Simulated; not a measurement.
## Be3Pd (space group I4/mmm, No. 139): the states at the Fermi level

The calculation's input:

```yaml
crystal:
  lattice:
    - [-1.660308, 1.660308, 3.601723]
    - [1.660308, -1.660308, 3.601723]
    - [1.660308, 1.660308, -3.601723]
  atoms:
    - { symbol: Be, position: [0.75, 0.25, 0.5] }
    - { symbol: Be, position: [0.25, 0.75, 0.5] }
    - { symbol: Be, position: [0.5, 0.5, 0.0] }
    - { symbol: Pd, position: [0.0, 0.0, 0.0] }
basis:
  ecutwfc: 420
kpoints:
  mp_grid: { grid: [16, 16, 16] }
hamiltonian:
  xc: lda
  pseudopotentials: { kind: paw }
scf:
  occupations: { method: gaussian, width: 0.05 }
output:
  forces: true
  eigenvalues: true
  eigenstates:
    nscf_kmesh: { grid: [24, 24, 24] }
    top_band: c6
    de_dk: true
    localisation: true
  stress: true
checkpoint:
  write: ck
  compress: false
  write_wavefunctions: false
  write_every: 100000
```

Launched as:

```sh
dft run input.yaml --threads 1 --pin off --max-ram 3072MiB --backend cpu --events-out ev --progress --plain --runs-dir out
```

Theory: DFT LDA, scalar-relativistic, plane waves, PAW; levels and slopes on a dense k mesh at the converged density. No spin polarisation. Mesh 24×24×24, interpolated with the band slopes. The geometry was not relaxed (residual pressure −8 GPa). The cell comes from a database of computed structures, not from a measurement.

## 1. The sheets

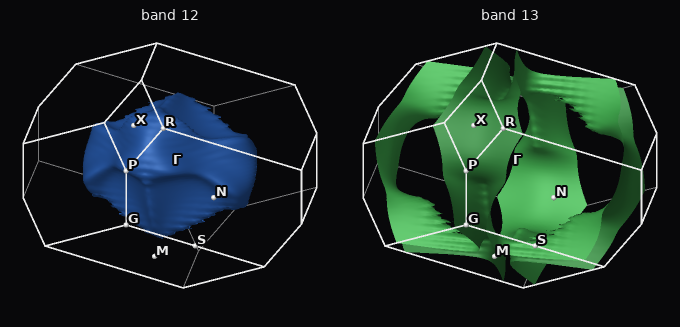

Fermi surface of this crystal. Each panel holds one band. The brighter face of a sheet looks towards empty states.

Describe the Fermi surface sheet by sheet.

Answer. Two bands cross the Fermi level; this is a three-dimensional metal.

Band 12: one hole pocket centred at Γ (18 % of the zone).
Band 13: an open electron network that joins neighbouring zones in all directions (18 % of the zone).

## 2. Weight on the atoms

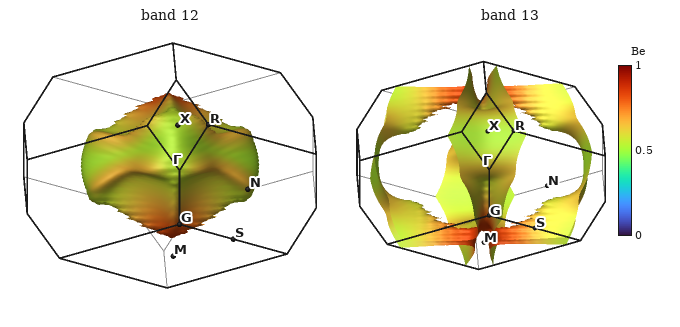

Fermi surface of this crystal, coloured by the weight of the states on Be (Voronoi cells).

How much Be character do the sheets have, and what else?

Answer. Band 12: Be (63 %) and Pd (37 %). Band 13: Be (65 %) and Pd (35 %).

## 3. Cuts and bands

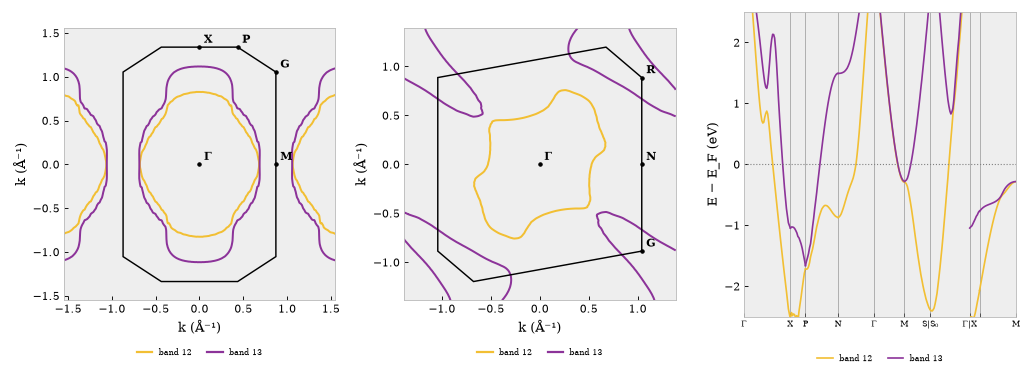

This crystal: cuts through the Fermi surface in the plane through Γ, M and X and the plane through Γ, N and R, and the bands that cross the Fermi level.

Give each band's level at the labelled points, in eV from the Fermi level.

Answer.
| band | Γ | M | X | P | N |
| --- | --- | --- | --- | --- | --- |
| band 12 | above | −0.28 | below | −1.72 | −0.87 |
| band 13 | above | −0.28 | −1.05 | −1.66 | +1.49 |

Negative values are filled states; "above" and "below" lie outside the plotted window.

Spin-orbit coupling is left out; with Pd it can split, shift or remove sheets. The mesh is coarse (steps of 0.11 Å⁻¹). Necks and pockets thinner than about two mesh steps aren't resolved, so separate pockets may in truth be joined.

Cost: 81 s on 1 thread of Arm Neoverse N1 (shared host), peak memory 0.59 GiB.
